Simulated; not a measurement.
# Geometry relaxation, with input and output: Al$_{7}$As$_{8}$ (part 1 of 4)

- system: Al$_{7}$As$_{8}$ (slab, 15 atoms in the cell)
- method: DFT PBE, scalar-relativistic, plane waves, PAW, spin-polarised

The structure derives from an entry of the Crystallography Open Database. The input holds or restrains some coordinates. Forces given for the steps count only the free coordinates. It belongs to a series of runs on one base structure; here: Al vacancy, atoms relaxed. Figures and captions count atoms from 1; the log counts them from 0 in places.

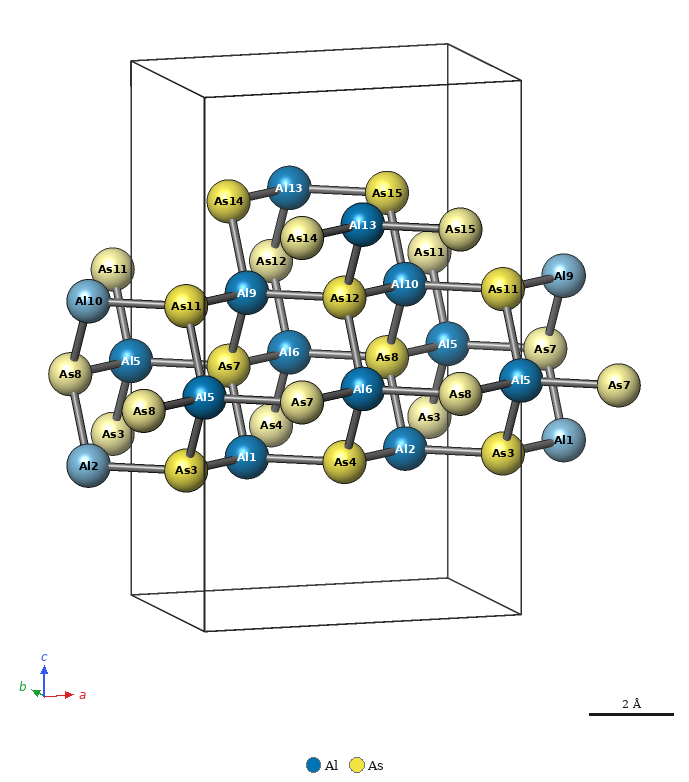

*The structure as given in the input (ball-and-stick view of the cell of the calculation, with the vacuum cut short, seen slightly off an axis; neighbours outside the cell are drawn fainter; atoms are numbered from 1 in the order of the input). An atom can appear more than once, as a periodic image.*

Near neighbours in the periodic cell (some may lie outside the picture): Al has 3 As at 2.45 Å; As has 3 Al at 2.45 Å; Al has 4 As at 2.45 Å; As has 4 Al at 2.45 Å; As has 2 Al at 2.45 Å.

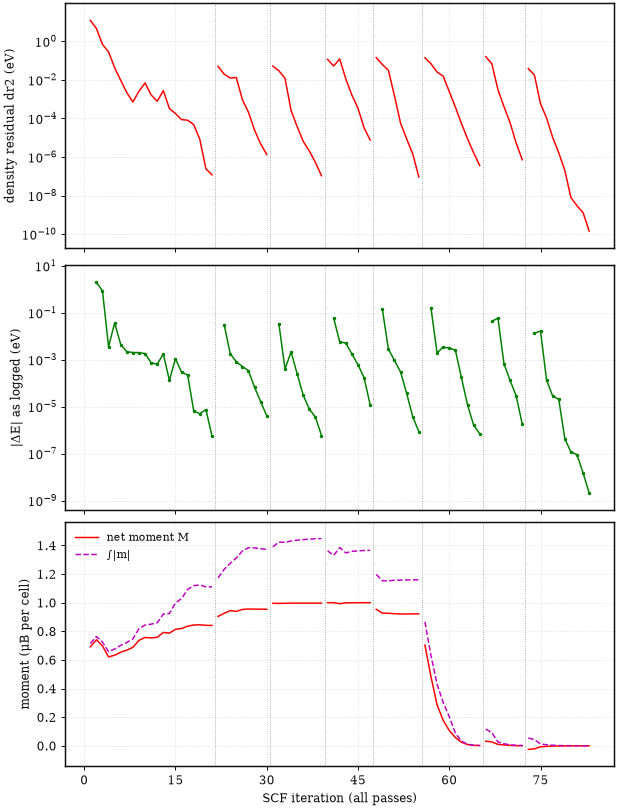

*Convergence of the self-consistent field: density residual dr2, size of the energy change and magnetic moment against the SCF iteration. The dotted lines part the SCF passes of the relaxation: geometry steps, rejected trials and re-solves on a re-selected basis.*

The 8 passes take 7 to 21 iterations each, 83 in all. The net moment goes from 0.7 to 0.0 μB per cell, and ∫|m| falls to zero.

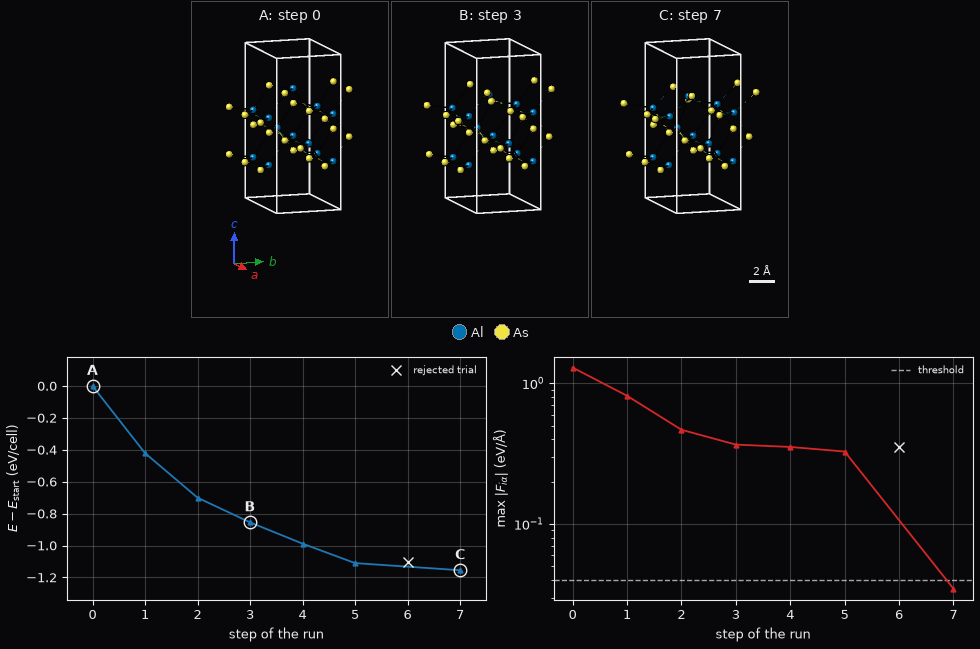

*Frames of the restrained relaxation (ball-and-stick view of the cell of the calculation, with the vacuum cut short (origin shifted), with bonded neighbours outside it, seen slightly off an axis) above the curves, on which the letters mark them (the first geometry is step 0 here and step 1 in the log).*

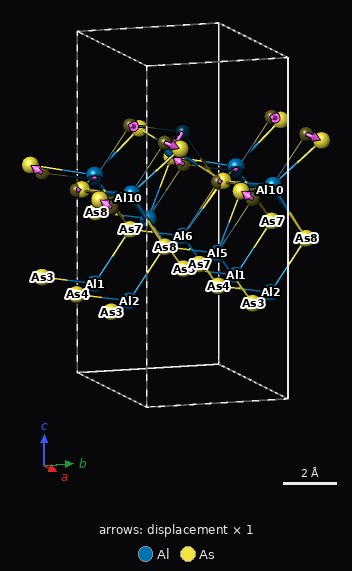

*Start (faint) and end (solid) with the displacements as pink arrows, at true length (ball-and-stick view of the cell of the calculation, with the vacuum cut short (origin shifted), with bonded neighbours outside it, seen slightly off an axis).*

The energy falls by 1.155 eV per cell of the calculation in 7 geometry steps. The largest force component goes from 1.3 to 0.035 eV/Å. The line search rejected the trial step at point 6 (counted from 0) and went back. The largest move is that of Al13, 0.76 Å. By element the largest moves are Al 0.76 Å, As 0.65 Å. The cell doesn't change. Distances before and after: Al10–As11 2.451 → 2.686 Å, Al6–As12 2.451 → 2.584 Å, As7–Al9 2.451 → 2.545 Å, Al5–As11 2.451 → 2.517 Å. Among the angles that change: As14–Al13–As15 109.5° → 148.0°, Al6–As12–Al13 109.5° → 85.1°, Al10–As15–Al13 109.5° → 87.4°. (Atoms are counted from 1 in the order of the input.)

These pictures come from the run below.

### The input
```yaml
crystal:
  lattice:
    - [8.00558014, 0.0, 0.0]
    - [0.0, 5.6608, 0.0]
    - [0.0, 0.0, 23.0041850622]
  atoms:
    - { symbol: Al, position: [0.25, 0.5, 0.3694979838] }
    - { symbol: Al, position: [0.75, 0.5, 0.3694979838] }
    - { symbol: As, position: [0.0, 0.25, 0.3694979838] }
    - { symbol: As, position: [0.5, 0.25, 0.3694979838] }
    - { symbol: Al, position: [0.0, 0.0, 0.4564993279] }
    - { symbol: Al, position: [0.5, 0.0, 0.4564993279] }
    - { symbol: As, position: [0.25, 0.75, 0.4564993279] }
    - { symbol: As, position: [0.75, 0.75, 0.4564993279] }
    - { symbol: Al, position: [0.25, 0.5, 0.5435006721] }
    - { symbol: Al, position: [0.75, 0.5, 0.5435006721] }
    - { symbol: As, position: [0.0, 0.25, 0.5435006721], spin: 0.5 }
    - { symbol: As, position: [0.5, 0.25, 0.5435006721] }
    - { symbol: Al, position: [0.5, 0.0, 0.6305020162] }
    - { symbol: As, position: [0.25, 0.75, 0.6305020162], spin: 0.5 }
    - { symbol: As, position: [0.75, 0.75, 0.6305020162], spin: 0.5 }
basis:
  ecutwfc: 420.0
  fft_grid_basis: typed
kpoints:
  mp_grid: { grid: [4, 5, 1] }
hamiltonian:
  xc: pbe
  pseudopotentials: { kind: paw }
scf:
  occupations: { method: gaussian, width: 0.05 }
output:
  forces: true
  eigenvalues: true
  populations: true
efield:
  axis: 3
  dipole_correction: true
  ramp_width: 0.04
magnetization:
  spin_polarized: true
relax:
  adjacent_minimum: "off"
  f_tol: 0.04
  max_steps: 40
  constraints: [{ sites: [0, 1, 2, 3, 4, 5, 6, 7] }]
```

Run as:
```bash
dft run input.yaml --threads 4 --pin off --max-ram 8847MiB --backend cpu --events-out ev --progress --plain --runs-dir out
```

### What the program printed
```
Engine: dft, aarch64-unknown-linux-gnu
Pseudopotentials: kind: paw
Pseudopotential: Al, paw, valence charge 3, recommended cutoff 420 eV (normal), Al.paw
Pseudopotential: As, paw, valence charge 15, recommended cutoff 420 eV (normal), As.paw
Functional definition: PBE
  parameter kappa = 0.804
  parameter beta = 0.06672455060314922
  exchange = pbe_x(kappa = kappa, mu = beta*pi^2/3)
  correlation = pbe_c(beta = beta)
Crystal: 15 atoms, lattice volume = 1042.503 Å³
Basis set: ecut = 420 eV, 20461 PW (Γ), exchange–correlation on 108×80×320 points (8 copies of the dense FFT grid, shifted against one another)
Bands: 87, of which v1, the nominal top of the filled ones, is band 71 counted from 1 (70 counted from 0)
Symmetry: 2 space group operations
k-points: 9 of 20 (time reversal used)
Non-local potential: Al, projectors of the file, l = 0: 2, l = 1: 2, l = 2: 1
Non-local potential: As, projectors of the file, l = 0: 2, l = 1: 2, l = 2: 3, l = 3: 1
PAW form: soft (Blöchl's): semilocal exchange-correlation on the pseudo side does not see the compensation charge
PAW one-centre angular grid: Al, 110 points (default); XC on 64 Gauss nodes
PAW one-centre angular grid: As, 590 points (default); XC on 64 Gauss nodes
Initial density: superposition of atomic densities (neutral atoms: chi_scale 0, normalization atom)
Starting moments: Σ|m| = 1.5 μB on 3 of 15 sites
Initial wavefunctions: pseudopotential atomic-orbital guess
Functional: x = pbe(κ = 0.804, μ = 0.2195149727645171), c = pbe(β = 0.06672455060314922)
```

Timing: the PBE relaxation behind this (15 atoms in its input) took 9.3 min of wall time on 4 threads of Arm Neoverse V1, with a peak memory of 2.7 GiB. The host was shared, so the time is rough. The program was a development build.
